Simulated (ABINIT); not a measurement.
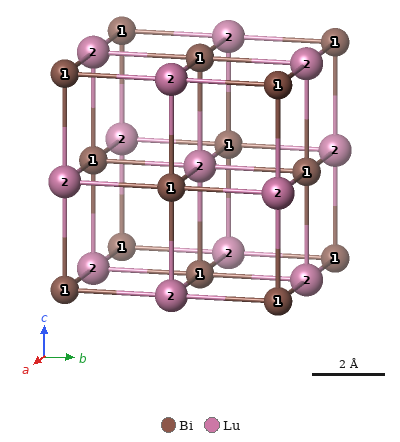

**Figure 1.** The input geometry (ball-and-stick view of the cell 4 times as large as that of the calculation, set on its symmetry axes, seen slightly off an axis; atoms are numbered from 1 in the order of the input). An atom can appear more than once, as a periodic image.

# Run report: LuBi, phonon calculation (part 1 of 2)

System: LuBi (2 atoms in the cell).
Method: Kohn-Sham DFT of a periodic cell, PBEsol, PseudoDojo NC SR PBEsol v0.4.1 standard, no spin polarisation (ABINIT 10.8.3).

The structure derives from a Materials Project entry.

Input file:
```
# Datasets
ndtset 2

# Pseudopotentials
pp_dirpath "./"
pseudos "Bi.upf, Lu.upf"

# Structure
acell 3*1.0
rprim
     0.0000000000     5.7953149849     5.7953149849
     5.7953149849     0.0000000000     5.7953149849
     5.7953149849     5.7953149849     0.0000000000
ntypat 2
znucl 83 71
natom 2
typat 1 2
chkprim 0
chksymtnons 0
tolsym 1.0e-6
xred
            0.0            0.0            0.0
            1/2            1/2            1/2

# Plane-wave basis
ecut 50.0
ecutsm 0.5

# k points
ngkpt 10 10 10
nshiftk 1
shiftk 0.0 0.0 0.0

# Exchange and correlation
ixc -116133

# Bands and occupations
nband 28
occopt 3
tsmear 0.1 eV

# SCF cycle
nstep 80

# Output
prteig 0
prtebands 0
prtwf 0
prtden 0
prtpot 0

# Dataset 1: ground state
kptopt1 1
tolvrs1 1.0e-15
prtwf1 1
tolwfr1 1.0e-14
nbdbuf1 4
nline1 6

# Dataset 2: response at q = 0 to atomic displacements
rfphon2 1
rfatpol2 1 2
rfdir2 1 1 1
getwfk2 1
kptopt2 2
nqpt2 1
qpt2 0.0 0.0 0.0
tolvrs2 1.0e-8
```

File mrgddb.in:
```
merged_DDB
LuBi
2
runo_DS1_DDB
runo_DS2_DDB
```

File anaddb.abi:
```
ddb_filepath "merged_DDB"
output_file "anaddb.abo"
outdata_prefix "ana"
asr 2
chneut 0
dipdip 0
dieflag 0
enunit 0
eivec 1
nph1l 1
qph1l 0.0 0.0 0.0 1.0
```

Hardware: 4 threads of AMD EPYC (Zen 5), 32 GiB of memory available, shared host.

Launched with:
```bash
mpirun --bind-to none -np 4 abinit run.abi > log 2>&1
mrgddb < mrgddb.in > mrgddb.log 2>&1
anaddb anaddb.abi > anaddb.log 2>&1
```

What the program printed:
```
.Version 10.8.3 of ABINIT
 DATASET    1 : space group Fm -3 m (#225); Bravais cF (face-center cubic)
================================================================================
 Values of the parameters that define the memory need for DATASET  1.
     intxc =       0    ionmov =       0      iscf =       7    lmnmax =       8
     lnmax =       8     mgfft =      54  mpssoang =       4    mqgrid =    3001
     natom =       2  nloc_mem =       1    nspden =       1   nspinor =       1
    nsppol =       1      nsym =      48    n1xccc =    2501    ntypat =       2
    occopt =       3   xclevel =       2
       mpw =        6622          nfft =      157464          nkpt =          47
================================================================================
================================================================================

 DATASET    2 : space group Fm -3 m (#225); Bravais cF (face-center cubic)
================================================================================
 Values of the parameters that define the memory need for DATASET  2 (RF).
     intxc =       0      iscf =       7    lmnmax =       8     lnmax =       8
     mgfft =      54  mpssoang =       4    mqgrid =    3001     natom =       2
  nloc_mem =       1    nspden =       1   nspinor =       1    nsppol =       1
      nsym =      48    n1xccc =    2501    ntypat =       2    occopt =       3
   xclevel =       2
      nfft =      157464          nkpt =         504
================================================================================
================================================================================

--------------------------------------------------------------------------------
------------- Echo of variables that govern the present computation ------------
--------------------------------------------------------------------------------
 -outvars: echo values of preprocessed input variables --------
            acell      1.0000000000E+00  1.0000000000E+00  1.0000000000E+00 Bohr
              amu      2.08980370E+02  1.74967000E+02
          chkprim           0
      chksymtnons           0
             ecut      5.00000000E+01 Hartree
           ecutsm      5.00000000E-01 Hartree
           getwfk1          0
           getwfk2          1
                       outvar_i_n : Printing only first  50 k-points.
              ixc     -116133
           jdtset        1    2
                       outvar_i_n : Printing only first  50 k-points.
           kptopt1          1
           kptopt2          2
         kptrlatt       10    0    0      0   10    0      0    0   10
          kptrlen      8.19581305E+01
            natom           2
            nband1         28
            nband2         28
           nbdbuf1          4
           nbdbuf2          2
           ndtset           2
            ngfft          54      54      54
             nkpt1         47
             nkpt2        504
            nline1          6
            nline2          4
             nqpt1          0
             nqpt2          1
            nstep          80
             nsym          48
           ntypat           2
                       prtocc : prtvol=0, do not print more k-points.
           occopt           3
        optdriver1          0
        optdriver2          1
           prtden           0
        prtebands           0
           prteig           0
            prtwf1          1
            prtwf2          0
           rfphon1          0
           rfphon2          1
            rprim      0.0000000000E+00  5.7953149849E+00  5.7953149849E+00
                       5.7953149849E+00  0.0000000000E+00  5.7953149849E+00
                       5.7953149849E+00  5.7953149849E+00  0.0000000000E+00
          spgroup         225
           tolsym      1.00000000E-06
           tolvrs1     1.00000000E-15
           tolvrs2     1.00000000E-08
           tolwfr1     1.00000000E-14
           tolwfr2     0.00000000E+00
           tsmear      3.67493222E-03 Hartree
            typat      1  2
                       outvars : Printing only first  50 k-points.
           xangst      0.0000000000E+00  0.0000000000E+00  0.0000000000E+00
                       3.0667486179E+00  3.0667486179E+00  3.0667486179E+00
            xcart      0.0000000000E+00  0.0000000000E+00  0.0000000000E+00
                       5.7953149849E+00  5.7953149849E+00  5.7953149849E+00
             xred      0.0000000000E+00  0.0000000000E+00  0.0000000000E+00
                       5.0000000000E-01  5.0000000000E-01  5.0000000000E-01
            znucl       83.00000   71.00000

================================================================================

 chkinp: Checking input parameters for consistency, jdtset=   1.

 chkinp: Checking input parameters for consistency, jdtset=   2.

================================================================================
== DATASET  1 ==================================================================

--- !DatasetInfo
iteration_state: {dtset: 1, }
dimensions: {natom: 2, nkpt: 47, mband: 28, nsppol: 1, nspinor: 1, nspden: 1, mpw: 6622, }
cutoff_energies: {ecut:  50.0, pawecutdg:  -1.0, }
electrons: {nelect:   4.00000000E+01, charge:   0.00000000E+00, occopt:   3.00000000E+00, tsmear:   3.67493222E-03, }
meta: {optdriver: 0, ionmov: 0, optcell: 0, iscf: 7, paral_kgb: 0, }
...

 Real(R)+Recip(G) space primitive vectors, cartesian coordinates (Bohr,Bohr^-1):
 R(1)=  0.0000000  5.7953150  5.7953150  G(1)= -0.0862766  0.0862766  0.0862766
 R(2)=  5.7953150  0.0000000  5.7953150  G(2)=  0.0862766 -0.0862766  0.0862766
 R(3)=  5.7953150  5.7953150  0.0000000  G(3)=  0.0862766  0.0862766 -0.0862766
 Unit cell volume ucvol=  3.8927914E+02 bohr^3
 Angles (23,13,12)=  6.00000000E+01  6.00000000E+01  6.00000000E+01 degrees

 getcut: wavevector=  0.0000  0.0000  0.0000  ngfft=  54  54  54
         ecut(hartree)=     50.000   => boxcut(ratio)=   2.07062

--- Pseudopotential description ------------------------------------------------
- pspini: atom type   1  psp file is ./Bi.upf
  83.00000  15.00000  180301                  znucl, zion, pspdat
12 -116133 2 -1 1472                          pspcod,pspxc,lmax,lloc,mmax
     nproj     2     2     2     0

- pspini: atom type   2  psp file is ./Lu.upf
  71.00000  25.00000  180301                  znucl, zion, pspdat
12 -116133 3 -1 2008                          pspcod,pspxc,lmax,lloc,mmax
     nproj     2     2     2     2

   3.28434006E+03                                ecore*ucvol(ha*bohr**3)
--------------------------------------------------------------------------------

================================================================================

--- !BeginCycle
iteration_state: {dtset: 1, }
solver: {iscf: 7, nstep: 80, nline: 6, wfoptalg: 0, }
tolerances: {tolwfr: 1.00E-14, tolvrs: 1.00E-15, }
...

     iter   Etot(hartree)      deltaE(h)  residm     vres2
 ETOT  1  -319.80708361849    -3.198E+02 4.413E-01 4.364E+04
 ETOT  2  -310.37895977583     9.428E+00 8.893E-01 1.826E+05
 ETOT  3  -327.23326320220    -1.685E+01 4.324E-02 1.102E+04
 ETOT  4  -327.89072841340    -6.575E-01 1.252E-03 5.656E+03
 ETOT  5  -328.23566375567    -3.449E-01 9.969E-04 2.225E+03
 ETOT  6  -328.35823901098    -1.226E-01 3.500E-04 9.339E+02
 ETOT  7  -328.41420554190    -5.597E-02 4.676E-04 3.302E+02
 ETOT  8  -328.42072172163    -6.516E-03 9.468E-06 2.446E+02
 ETOT  9  -328.43914563714    -1.842E-02 6.009E-04 3.709E+01
 ETOT 10  -328.44315606157    -4.010E-03 2.782E-04 2.339E-02
 ETOT 11  -328.44315885577    -2.794E-06 2.061E-08 2.142E-03
 ETOT 12  -328.44315897395    -1.182E-07 2.168E-09 1.105E-04
 ETOT 13  -328.44315898028    -6.326E-09 1.433E-10 3.107E-07
 ETOT 14  -328.44315898032    -4.172E-11 5.883E-13 7.562E-08
 ETOT 15  -328.44315898034    -2.103E-11 9.813E-14 1.433E-09
 ETOT 16  -328.44315898033     9.834E-12 9.964E-15 2.888E-10
 ETOT 17  -328.44315898034    -7.446E-12 1.000E-14 8.780E-11
 ETOT 18  -328.44315898035    -7.276E-12 9.310E-15 2.427E-11
 ETOT 19  -328.44315898034     8.981E-12 9.467E-15 5.239E-12
 ETOT 20  -328.44315898034     1.819E-12 9.885E-15 3.410E-13
 ETOT 21  -328.44315898034     5.684E-14 9.740E-15 1.666E-14
 ETOT 22  -328.44315898034    -3.581E-12 9.714E-15 9.688E-16

 At SCF step   22  max residual=  9.71E-15 < tolwfr=  1.00E-14 AND vres2   =  9.69E-16 < tolvrs=  1.00E-15 =>converged.

 Cartesian components of stress tensor (hartree/bohr^3)
  sigma(1 1)=  2.90544345E-06  sigma(3 2)=  0.00000000E+00
  sigma(2 2)=  2.90544345E-06  sigma(3 1)=  0.00000000E+00
  sigma(3 3)=  2.90544345E-06  sigma(2 1)=  0.00000000E+00

--- !ResultsGS
iteration_state: {dtset: 1, }
comment   : Summary of ground state results
lattice_vectors:
- [  0.0000000,   5.7953150,   5.7953150, ]
- [  5.7953150,   0.0000000,   5.7953150, ]
- [  5.7953150,   5.7953150,   0.0000000, ]
lattice_lengths: [   8.19581,    8.19581,    8.19581, ]
lattice_angles: [ 60.000,  60.000,  60.000, ] # degrees, (23, 13, 12)
lattice_volume:   3.8927914E+02
convergence: {deltae: -3.581E-12, res2:  9.688E-16, residm:  9.714E-15, diffor: null, }
etotal    :  -3.28443159E+02
entropy   :   0.00000000E+00
fermie    :   2.93149424E-01
cartesian_stress_tensor: # hartree/bohr^3
- [  2.90544345E-06,   0.00000000E+00,   0.00000000E+00, ]
- [  0.00000000E+00,   2.90544345E-06,   0.00000000E+00, ]
- [  0.00000000E+00,   0.00000000E+00,   2.90544345E-06, ]
pressure_GPa:  -8.5481E-02
xred      :
- [  0.0000E+00,   0.0000E+00,   0.0000E+00, Bi]
- [  5.0000E-01,   5.0000E-01,   5.0000E-01, Lu]
cartesian_forces: # hartree/bohr
- [ -0.00000000E+00,  -0.00000000E+00,  -0.00000000E+00, ]
- [ -0.00000000E+00,  -0.00000000E+00,  -0.00000000E+00, ]
force_length_stats: {min:   0.00000000E+00, max:   0.00000000E+00, mean:   0.00000000E+00, }
...

 Integrated electronic density in atomic spheres:
 ------------------------------------------------
 Atom  Sphere_radius  Integrated_density
    1        2.00000         10.77592512
    2        2.00000         21.49018351
================================================================================

 ----iterations are completed or convergence reached----

 Mean square residual over all n,k,spin=   34.117E-16; max=  97.139E-16
 reduced coordinates (array xred) for    2 atoms
       0.000000000000      0.000000000000      0.000000000000
       0.500000000000      0.500000000000      0.500000000000
 rms dE/dt=  0.0000E+00; max dE/dt=  0.0000E+00; dE/dt below (all hartree)
    1       0.000000000000      0.000000000000      0.000000000000
    2       0.000000000000      0.000000000000      0.000000000000

 cartesian coordinates (angstrom) at end:
    1      0.00000000000000     0.00000000000000     0.00000000000000
    2      3.06674861793323     3.06674861793323     3.06674861793323

 cartesian forces (hartree/bohr) at end:
    1     -0.00000000000000    -0.00000000000000    -0.00000000000000
    2     -0.00000000000000    -0.00000000000000    -0.00000000000000
 frms,max,avg= 0.0000000E+00 0.0000000E+00   0.000E+00  0.000E+00  0.000E+00 h/b

 cartesian forces (eV/Angstrom) at end:
    1     -0.00000000000000    -0.00000000000000    -0.00000000000000
    2     -0.00000000000000    -0.00000000000000    -0.00000000000000
 frms,max,avg= 0.0000000E+00 0.0000000E+00   0.000E+00  0.000E+00  0.000E+00 e/A
 length scales=  1.000000000000  1.000000000000  1.000000000000 bohr
              =  0.529177210544  0.529177210544  0.529177210544 angstroms
 Fermi (or HOMO) energy (hartree) =   0.29315   Average Vxc (hartree)=  -0.40081
 Eigenvalues (hartree) for nkpt=  47  k points:
 kpt#   1, nband= 28, wtk=  0.00100, kpt=  0.0000  0.0000  0.0000 (reduced coord)
  -1.79713   -0.71746   -0.71746   -0.71746   -0.52444   -0.52444   -0.52204   -0.52204
  -0.52204   -0.14244    0.09134    0.09190    0.09190    0.09190    0.09290    0.09290
   0.09290    0.32790    0.32790    0.32790    0.33455    0.33455    0.33455    0.36612
   0.36612    0.37228    0.52310    0.68030
      occupation numbers for kpt#   1
   2.00000    2.00000    2.00000    2.00000    2.00000    2.00000    2.00000    2.00000
   2.00000    2.00000    2.00000    2.00000    2.00000    2.00000    2.00000    2.00000
   2.00000    0.00016    0.00016    0.00016    0.00003    0.00003    0.00003    0.00000
   0.00000    0.00000    0.00000    0.00000
 prteigrs : prtvol=0 or 1, do not print more k-points.
```

Time and hardware: the PBEsol phonon run behind this took 9 min (wall time) on 4 MPI ranks of AMD EPYC 9R45 (Zen 5). The machine was shared with other jobs, which can slow a run.
